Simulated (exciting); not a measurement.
# The Lu L₃ edge of LuF₃ from the Bethe–Salpeter equation

LuF₃ in the trigonal space group P3̄m1; a = 3.816 Å and c = 4.207 Å. The absorbing Lu atom has eight F at 2.10 to 2.25 Å as nearest neighbours. The all-electron program exciting solved the Bethe–Salpeter equation for the Lu L₃ edge on LDA bands, with 25 empty bands on 4 × 4 × 4 k-points and a Lorentzian half width of 2.34 eV. One curve leaves out the interaction between the excited electron and the core hole.

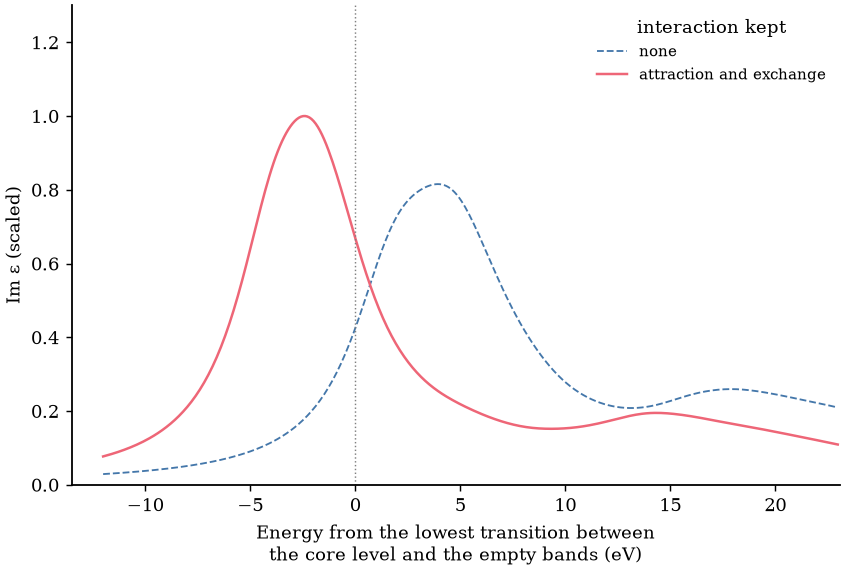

In the range drawn the curve without any interaction is highest at 3.9 eV, the one with the full interaction at −2.4 eV. Of the absorption drawn, the part below 3 eV rises from 32 to 68 %: the attraction between the electron and the hole moves weight down. The maximum at −2.4 eV lies under the onset: there the electron is bound to the core hole. On 64 k-points such energies aren't converged. Fine structure above the first lines is partly a ripple of the mesh. Whether LuF₃ takes this structure at room conditions isn't tested here.

Values given without a source come from calculations.

Wall times in the study that this comes from, which may hold more runs than are used here (exciting, LDA, LAPW, LuF3, 4 atoms, k-mesh 4×4×4), on shared hosts:

| run | empty bands | hardware | runs | wall time |
| --- | --- | --- | --- | --- |
| SCF | – | 4 MPI ranks of Intel Xeon Platinum 8375C at 2.90GHz (Ice Lake) | 2 | 38 to 44 s each |
| core-level BSE | 25 | 4 MPI ranks of Intel Xeon Platinum 8375C at 2.90GHz (Ice Lake) | 1 | 21 min |
| independent-particle core spectrum, from stored matrix elements | 25 | 4 threads of Intel Xeon Platinum 8375C at 2.90GHz (Ice Lake) | 1 | 3 s |

Each time is that of one step. Some steps read the files of earlier runs, which need not all be listed here.
